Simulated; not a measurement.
**Kohn anomalies in YTe (Fm-3m)**

Does YTe (Fm-3m) have a Kohn anomaly or a soft branch that a wide smearing hides?

Calculated with an electronic-structure code; DFT PBEsol, scalar-relativistic, plane waves, PAW.

### Step 1. The structure

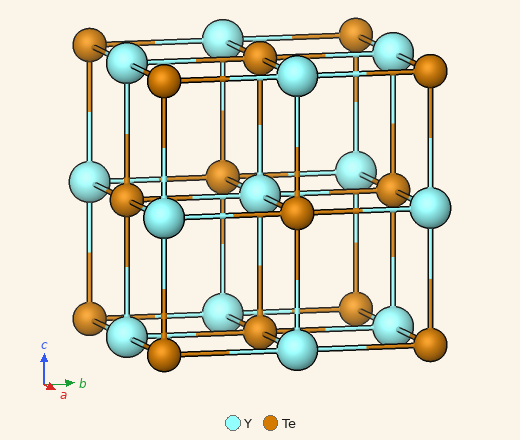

The starting structure, seen slightly off an axis (yttrium teal, tellurium orange). This picture shows the conventional cell, with its axes. Some periodic images of atoms are drawn too.

### Step 2. Relaxing cell and atoms

Lattice constant and positions set the bands and the force constants, so the cell is relaxed first.

File input.yaml:

```yaml
crystal:
  lattice:
    - [0.0, 3.04, 3.04]
    - [3.04, 0.0, 3.04]
    - [3.04, 3.04, 0.0]
  atoms:
    - { symbol: "Y", position: [0.5, 0.5, 0.5] }
    - { symbol: Te, position: [0.0, 0.0, 0.0] }
kpoints:
  mp_grid: { grid: [8, 8, 8] }
hamiltonian:
  xc: pbesol
scf:
  occupations: { method: gaussian, width: 0.1 }
output:
  forces: true
  stress: true
  eigenvalues: true
  write_density: true
  write_potential: true
  elf: true
  volumetric_format: npy
relax:
  adjacent_minimum: "off"
  f_tol: 0.005
  max_steps: 80
  cell: { stress_tol: 0.05 }
```

Command:

```console
dft run input.yaml --threads 4 --pin off --max-ram 8192MiB --backend cpu --events-out ev --progress --plain --runs-dir out
```

Numbers of over 12 decimals in the logs are rounded to 6 here.

What it wrote:

```text
[the first part of the log is left out]
  E_xc         = -297.117426
  E_vxc        = -305.161023  (∫ρ·V_xc dr)
  E_paw        = -7359.127633  (= ΣΔE_a)
  E_vpaw       = -436.346523  (= ΣTr[D̂ρ^β])
  E_aug_tail   = -0.000183  (compensation charges beyond the density's cutoff)
  E_ewald      = -2501.084580
  E_core_change = 0.523588  (= ΣΔE_core)
  E_smearing   = -0.010704  (= −TS)
  E_closure    = -0.000000  (closes the sum)
  Σ components = -10699.338896   (vs F -10699.338896, Δ=0.00e0)
--- Forces (eV/Å), atoms counted from 1 ---
  atom   1  Y      0.00000000    -0.00000000     0.00000000
  atom   2  Te    -0.00000000    -0.00000000     0.00000000
  max |Σ_I F_I| component: 1.24e-28 eV/Å
--- Stress (GPa, compression-positive) ---
        0.046321       0.000000       0.000000
        0.000000       0.046321      -0.000000
        0.000000      -0.000000       0.046321
  P = ⅓ Tr σ = 0.0463 GPa (0.463 kbar)
--- Band table (eV; the first three rows and the last of 29) ---
  k-point 0: bands = ["-31.3360", "-25.5094", "-25.5094", "-25.4807", "-25.4807", "-25.4807", "-11.3618", "-11.3618", "-11.3618", "-1.0011", "10.1128", "10.1128", "10.1128", "12.0227", "12.0227", "12.0227", "12.6482", "12.6482"]
  k-point 1: bands = ["-31.3349", "-25.5095", "-25.5095", "-25.4806", "-25.4805", "-25.4805", "-11.3843", "-11.3621", "-11.3621", "-0.8591", "9.0804", "9.5908", "9.5908", "12.2524", "12.2699", "12.2699", "13.3865", "13.3865"]
  k-point 2: bands = ["-31.3324", "-25.5098", "-25.5098", "-25.4804", "-25.4801", "-25.4801", "-11.4379", "-11.3630", "-11.3630", "-0.4857", "7.5451", "8.8266", "8.8266", "12.5089", "12.8356", "12.8356", "14.8972", "14.8972"]
  k-point 28: bands = ["-31.3279", "-25.5094", "-25.5068", "-25.4799", "-25.4799", "-25.4784", "-11.4398", "-11.4398", "-11.4092", "0.0168", "7.6310", "7.6310", "7.6923", "13.1028", "13.1028", "13.7975", "14.8996", "14.9833"]
--- Relaxed structure (1 steps of the walk, 1 accepted, 1 SCFs on fresh bases) ---
  F+E_penalty+E_count = -10699.33889572 eV   max|allowed force component| = 7.284e-29 eV/Å   (the final SCF, on the basis selected at the relaxed cell)
  cell:  # Å, volume = 56.1889 Å³
    - [0.0, 3.04, 3.04]
    - [3.04, 0.0, 3.04]
    - [3.04, 3.04, 0.0]
  atoms:
    - { symbol: Y, position: [0.500000, 0.500000, 0.500000] }
    - { symbol: Te, position: [0.0, 0.0, 0.0] }
```

Run time: 1.4 s. Hardware: 4 threads of Arm Neoverse V1, shared host; peak memory 0.37 GiB; 4.4 s of CPU time.

Little changed from the start: no atom moved by 0.005 Å and no cell edge by 0.1 %.

Numbers from this step:

- pressure: 0.04632 GPa
- volume per atom: 28.09 Å³
- metallic on mesh: yes
- gap on the k-mesh: 0 eV

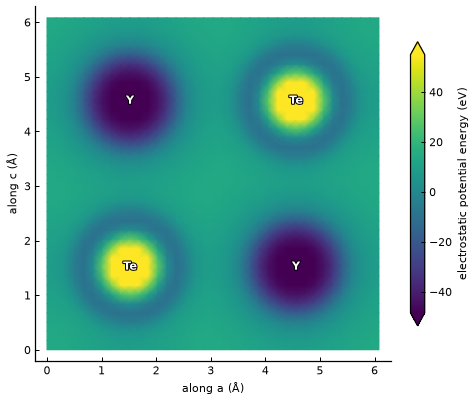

Electrostatic potential energy in the ac plane of the conventional cell at fractional y = 0.000, with atoms of Y and Te within 0.2 Å of it. With pseudopotentials it is smooth inside the atoms' cores, unlike the true potential. The map starts off the cell's origin, so that atoms lie inside it.

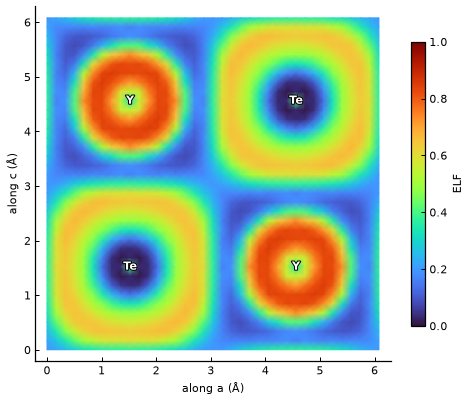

ELF in the ac plane of the conventional cell at fractional y = 0.000, with atoms of Y and Te within 0.2 Å of it. It is the smooth field of the valence electrons, not physical close to the nuclei. The map starts off the cell's origin, so that atoms lie inside it.

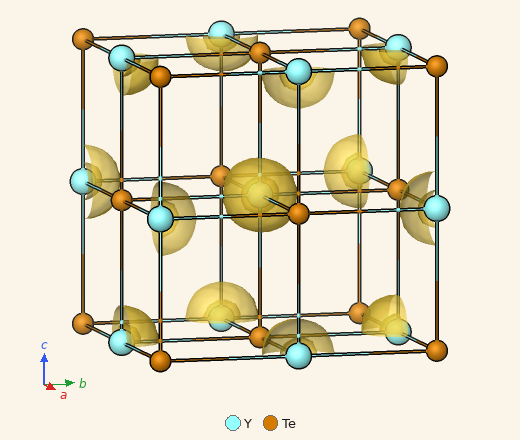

Surface of ELF = 0.77.

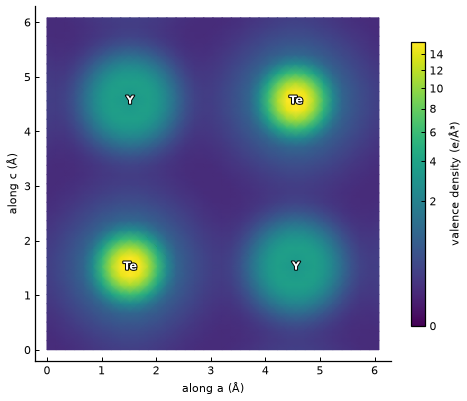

Valence density in the ac plane of the conventional cell at fractional y = 0.000, with atoms of Y and Te within 0.2 Å of it. It is the smooth field of the valence electrons, not physical close to the nuclei. The map starts off the cell's origin, so that atoms lie inside it. The colour scale is stretched toward low values.

The largest force is now zero by symmetry and the largest stress component 0.046 GPa, small enough for phonons.

### Step 3. Phonons along a line: Fermi–Dirac smearing of 0.1 eV

The smearing blurs the Fermi surface that screens the phonons; a Fermi–Dirac width is an electronic temperature.

input.yaml, the sections that differ from step 2:

```yaml
kpoints:
  mp_grid: { grid: [16, 16, 16] }
scf:
  occupations: { method: fermi_dirac, width: 0.1 }
output:
  eigenvalues: true
phonons:
  method: dfpt
  qpoints:
    - [0, 0, 0]
    - [0.0625, 0.0, 0.0625]
    - [0.1875, 0.0, 0.1875]
    - [0.3125, 0.0, 0.3125]
    - [0.4375, 0.0, 0.4375]
# crystal, hamiltonian: as in step 2
# relax: removed
```

What it wrote:

```text
[...]
Crystal: 2 atoms, lattice volume = 56.189 Å³
Basis set: ecut = 420 eV, 1067 PW (Γ), exchange–correlation on 60×60×60 points (8 copies of the dense FFT grid, shifted against one another)
Bands: 18, of which v1, the nominal top of the filled ones, is band 14 counted from 1 (13 counted from 0)
Symmetry: 48 space group operations
k-points: 145 of 4096
[...]
SCF iter   1: F=—  HF=-10699.362698 eV  |F-HF|=—  |Δ(HF+E_count)|=         —  Δρ=2.42e-3  dr2=3.54e-3  ethr=1.77e-3  ⟨swp⟩=6.1  Hψ=29937  notcnv=0
automatic band count: the SCF goes on with 22 bands, as 18 were too few: the levels above may hold too much charge
[...]
SCF iter   2: F=—  HF=-10699.360766 eV  |F-HF|=—  |Δ(HF+E_count)|=   1.93e-3  Δρ=1.58e-3  dr2=1.71e-3  ethr=1.31e-5  ⟨swp⟩=2.1  Hψ=5011  notcnv=0
[...]
SCF iter  10: F=-10699.360339 eV  HF=-10699.360339 eV  |F-HF|=3.64e-12  |Δ(HF+E_count)|=  2.36e-11  Δρ=1.47e-8  dr2=8.95e-14  ethr=1.00e-12  ⟨swp⟩=8.3  Hψ=13328  notcnv=0
SCF 1 converged in 10 iterations: F = -10699.360339 eV  dr2 = 8.95e-14
[...]
NSCF: frozen V_eff on 145 k-points
[...]
DFPT response loops at q = (0, 0, 0) (fractional): preconditioner auto → Kerker (q_TF=auto, 2.415 Å⁻¹) (partly filled bands, converged f_vac=0.000); β = 1.00, the filter's whole step (`scf.mixing.beta` (0.50) is not read by the response loops under this deck's `scf.mixing.preconditioner`; to damp them name `kerker` or `kerker_dos`, under which they read `scf.mixing.beta`, and type it under 1.00, their step now; both keys bind the ground state too); Broyden in place of MSR1
[...]
SCF converged after 10 iterations
Free energy (F): -10699.360339 eV
[...]
Internal energy: -10699.322739 eV  (E = F + TS)
E sigma→0 (E₀):  -10699.341539 eV
Entropy (-TS):   -0.037600 eV (-18.800 meV/atom)
Fermi energy:    12.303051 eV
[...]
--- Band table (eV; the first three rows and the last of 145) ---
  k-point 0: bands = [... 10 lower, 10.1137, 10.1137, 10.1137, 12.0237, 12.0237, 12.0237, 12.6497, 12.6497, ... 4 higher]
  k-point 1: bands = [... 10 lower, 9.7844, 9.9517, 9.9517, 12.0983, 12.0983, 12.1229, 12.8539, 12.8539, ... 4 higher]
  k-point 2: bands = [... 10 lower, 9.0811, 9.5918, 9.5918, 12.2533, 12.2709, 12.2709, 13.3879, 13.3879, ... 4 higher]
  k-point 144: bands = [... 10 lower, 7.6316, 7.6316, 7.6931, 13.1039, 13.1039, 13.7988, 14.9014, 14.9852, ... 4 higher]
--- Phonons (Γ-DFPT): 2 representative perturbations + reference (Σ response iterations 7) ---
  ASR residual: 5.827e-4 → 0.000e0 eV/Å²; symmetrization residual: 4.048e-6 eV/Å²
  ASR residual per site (eV/Å²): 5.83e-4 1.61e-5
  Γ frequencies (cm⁻¹): 0.00 0.00 0.00 176.42 176.42 176.42
  non-analytic LO–TO correction: not included (Born effective charges unavailable; polar crystals: no LO–TO splitting at Γ)
--- Phonons (arbitrary-q DFPT): 5 explicit q-points ---
  q = [0, 0, 0] (of the zone-centre solve; hermiticity 1.35e-6, symmetrization 4.62e-12): -0.00 0.00 0.00 176.42 176.42 176.42
  q = [0.0625, 0, 0.0625] (4 solved perturbations in 3616 linear systems a pass and spin channel, the states on 1160 of 4096 k-point pairs; hermiticity 1.92e-6, symmetrization 4.51e-11): 8.05 8.05 35.57 172.91 176.75 176.75
[...]
sum rule: each row above includes the acoustic sum rule's correction from the zone centre's row sums; it moved no ω² by more than (1.34 cm⁻¹)²
```

Run time: 6.3 min. Hardware: 4 threads; peak memory 3 GiB.

The column dr2 measures how far the density is from self-consistency, as an energy; F and HF (Harris–Foulkes) agree once it is small.

Each wavevector solved by linear response. Table of frequency by |q| along the line:

```csv
|q| along the line (Å⁻¹),mode 1 (cm⁻¹),mode 2 (cm⁻¹),mode 3 (cm⁻¹),mode 4 (cm⁻¹),mode 5 = mode 6 (cm⁻¹)
0.000,0,0,0,176,176
0.129,8.05,8.05,35.6,173,177
0.388,24.1,24.1,97.2,143,178
0.646,33.2,33.2,77.7,145,176
0.904,-11.6,32.0,32.0,170,175
```

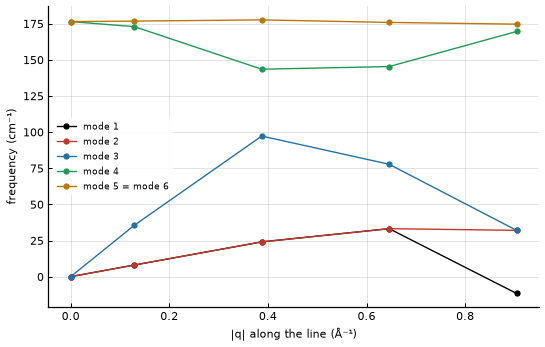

Frequency against |q| along the line.

### Step 4. Wavevectors along a line: Fermi–Dirac smearing of 0.25 eV

Each wavevector is solved by itself, so no interpolation smooths a dip of the branch.

input.yaml, as its differences from that of step 3:

```diff
@@ -13,3 +13,3 @@
 scf:
-  occupations: { method: fermi_dirac, width: 0.1 }
+  occupations: { method: fermi_dirac, width: 0.25 }
 output:
```

Wider smearing eases the sum over k-points of a metal but moves the result away from its zero-temperature value.

What it wrote:

```text
band count auto-derived: 19 (N_el = 27.0; filled up to band 14; 18 by the electrons, moments and atoms)
[...]
Crystal: 2 atoms, lattice volume = 56.189 Å³
Basis set: ecut = 420 eV, 1067 PW (Γ), exchange–correlation on 60×60×60 points (8 copies of the dense FFT grid, shifted against one another)
Bands: 19, of which v1, the nominal top of the filled ones, is band 14 counted from 1 (13 counted from 0)
Symmetry: 48 space group operations
k-points: 145 of 4096
[...]
SCF iter   1: F=—  HF=-10699.459590 eV  |F-HF|=—  |Δ(HF+E_count)|=         —  Δρ=2.27e-3  dr2=3.08e-3  ethr=1.77e-3  ⟨swp⟩=6.2  Hψ=31100  notcnv=0
[...]
SCF iter  10: F=-10699.457461 eV  HF=-10699.457461 eV  |F-HF|=0.00e0  |Δ(HF+E_count)|=  4.55e-11  Δρ=1.30e-8  dr2=7.80e-14  ethr=1.00e-12  ⟨swp⟩=6.4  Hψ=13240  notcnv=0
SCF 1 converged in 10 iterations: F = -10699.457461 eV  dr2 = 7.80e-14
[...]
SCF converged after 10 iterations
Free energy (F): -10699.457461 eV
[...]
Internal energy: -10699.227746 eV  (E = F + TS)
E sigma→0 (E₀):  -10699.342603 eV
Entropy (-TS):   -0.229715 eV (-114.857 meV/atom)
Fermi energy:    12.248017 eV
[...]
--- Band table (eV; the first three rows and the last of 145) ---
  k-point 0: bands = [... 10 lower, 10.1138, 10.1138, 10.1138, 12.0307, 12.0307, 12.0307, 12.6593, 12.6593, ... 6 higher]
  k-point 1: bands = [... 10 lower, 9.7848, 9.9523, 9.9523, 12.1054, 12.1054, 12.1295, 12.8630, 12.8630, ... 6 higher]
  k-point 2: bands = [... 10 lower, 9.0818, 9.5931, 9.5931, 12.2593, 12.2783, 12.2783, 13.3964, 13.3964, ... 6 higher]
  k-point 144: bands = [... 10 lower, 7.6324, 7.6324, 7.6946, 13.1106, 13.1106, 13.8071, 14.9148, 14.9976, ... 6 higher]
[...]
ASR residual: 5.359e-4 → 0.000e0 eV/Å²; symmetrization residual: 3.399e-7 eV/Å²
  ASR residual per site (eV/Å²): 5.36e-4 7.36e-5
  Γ frequencies (cm⁻¹): 0.00 0.00 0.00 173.54 173.54 173.54
[...]
--- Phonons (arbitrary-q DFPT): 5 explicit q-points ---
[...]
```

Elapsed: 7 min, on 4 threads; peak memory 3.3 GiB; 27 min of CPU time.

Each wavevector solved by linear response. Table of frequency by |q| along the line:

```csv
|q| along the line (Å⁻¹),mode 1 (cm⁻¹),mode 2 (cm⁻¹),mode 3 (cm⁻¹),mode 4 (cm⁻¹),mode 5 = mode 6 (cm⁻¹)
0.000,0,0,0,174,174
0.129,8.43,8.43,35.4,170,174
0.388,23.6,23.6,97.2,142,175
0.646,29.9,29.9,79.3,145,173
0.904,-24.6,27,27,168,173
```

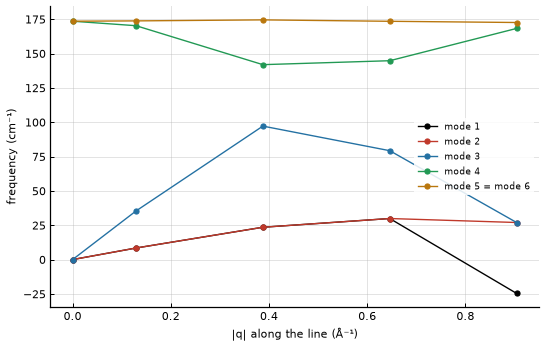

Frequency against |q| along the line.

Against step 3 (now smearing width 0.25 eV), the free energy moves by -48.6 meV an atom.

### Step 5. Phonons along a line: Fermi–Dirac smearing of 0.04 eV

The smearing blurs the Fermi surface that screens the phonons; a Fermi–Dirac width is an electronic temperature.

input.yaml, as its differences from that of step 4:

```diff
@@ -13,3 +13,3 @@
 scf:
-  occupations: { method: fermi_dirac, width: 0.25 }
+  occupations: { method: fermi_dirac, width: 0.04 }
 output:
```

Narrower smearing comes nearer the zero-temperature value but asks more of the mesh.

What it wrote:

```text
[...]
Crystal: 2 atoms, lattice volume = 56.189 Å³
Basis set: ecut = 420 eV, 1067 PW (Γ), exchange–correlation on 60×60×60 points (8 copies of the dense FFT grid, shifted against one another)
Bands: 18, of which v1, the nominal top of the filled ones, is band 14 counted from 1 (13 counted from 0)
Symmetry: 48 space group operations
k-points: 145 of 4096
[...]
SCF iter   1: F=—  HF=-10699.346703 eV  |F-HF|=—  |Δ(HF+E_count)|=         —  Δρ=2.44e-3  dr2=3.63e-3  ethr=1.77e-3  ⟨swp⟩=6.3  Hψ=30716  notcnv=0  defer=3
[...]
SCF iter  10: F=-10699.344304 eV  HF=-10699.344304 eV  |F-HF|=0.00e0  |Δ(HF+E_count)|=  9.09e-12  Δρ=1.27e-8  dr2=6.68e-14  ethr=1.00e-12  ⟨swp⟩=9.9  Hψ=14664  notcnv=0
SCF 1 converged in 10 iterations: F = -10699.344304 eV  dr2 = 6.68e-14
[...]
SCF converged after 10 iterations
Free energy (F): -10699.344304 eV
[...]
Internal energy: -10699.338097 eV  (E = F + TS)
E sigma→0 (E₀):  -10699.341200 eV
Entropy (-TS):   -0.006207 eV (-3.103 meV/atom)
Fermi energy:    12.309771 eV
[...]
--- Band table (eV; the first three rows and the last of 145) ---
  k-point 0: bands = [... 10 lower, 10.1138, 10.1138, 10.1138, 12.0229, 12.0229, 12.0229, 12.6487, 12.6487, ... 4 higher]
  k-point 1: bands = [... 10 lower, 9.7844, 9.9518, 9.9518, 12.0976, 12.0976, 12.1222, 12.8529, 12.8529, ... 4 higher]
  k-point 2: bands = [... 10 lower, 9.0812, 9.5917, 9.5917, 12.2527, 12.2701, 12.2701, 13.3870, 13.3870, ... 4 higher]
  k-point 144: bands = [... 10 lower, 7.6316, 7.6316, 7.6930, 13.1032, 13.1032, 13.7980, 14.8999, 14.9840, ... 4 higher]
[...]
ASR residual: 1.053e-4 → 0.000e0 eV/Å²; symmetrization residual: 4.128e-6 eV/Å²
  ASR residual per site (eV/Å²): 1.05e-4 4.16e-6
  Γ frequencies (cm⁻¹): 0.00 0.00 0.00 177.04 177.04 177.04
[...]
--- Phonons (arbitrary-q DFPT): 5 explicit q-points ---
[...]
```

Elapsed: 6.2 min, on 4 threads; peak memory 3 GiB; 24 min of CPU time.

[end of part 1 of 2]

[Logs are printed without paths, hosts, clocks, repeated set-up lines and the standing remarks that a program may print on its own settings, such as how far it seeks lower states.]

[Hosts, paths, dates, database ids (printed as entryN), source tags and the programs' standing remarks are cut or masked in the printed files.]
